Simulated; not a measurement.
System: Si₂Ge₂P, space group P-3m1, 5 atoms in the cell.

```yaml
crystal:
  lattice:
    - [3.52362, 0.00000, 0.00000]
    - [-1.76181, 3.05155, 0.00000]
    - [0.00000, 0.00000, 8.07093]
  atoms:
    - { symbol: Si, position: [0.66667, 0.33333, 0.82319] }
    - { symbol: Si, position: [0.33333, 0.66667, 0.17681] }
    - { symbol: Ge, position: [0.66667, 0.33333, 0.38878] }
    - { symbol: Ge, position: [0.33333, 0.66667, 0.61122] }
    - { symbol: P, position: [0.00000, 0.00000, 0.00000] }
```

Computed with an electronic-structure code: DFT PBE, scalar-relativistic, plane waves, PAW, no spin polarisation, 12×12×6 k mesh, Gaussian smearing of 0.1 eV.

Predict the main features of the band structure. The path is Γ–M–K–Γ–A–L–H–A|L–M|H–K.

A metal: bands cross the Fermi level along this path. Bands cross the Fermi level on every line of the path. At K the nearest levels lie 0.16 eV below and 0.57 eV above the Fermi level.

The structure is an invented one, so it need not be a known or stable phase. The starting guess was a poor one.

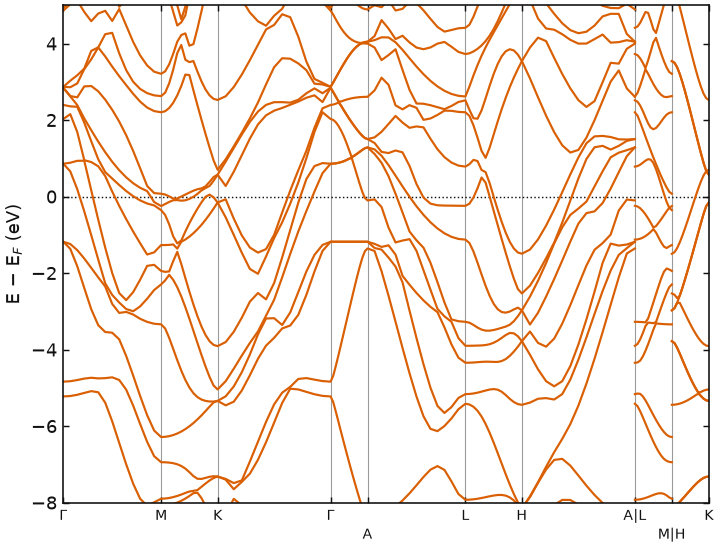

Band structure. Energies are counted from the Fermi level.

The PBE single point behind this (5 atoms in its input) took 61 s on one thread of Intel Xeon Platinum 8488C (Sapphire Rapids), with a peak memory of 0.62 GiB. Launch command: `dft run input.yaml --threads 1 --pin off --max-ram 2560MiB --backend cpu --events-out ev --progress --plain --runs-dir out`. The host was shared with other jobs. The program was a development build.
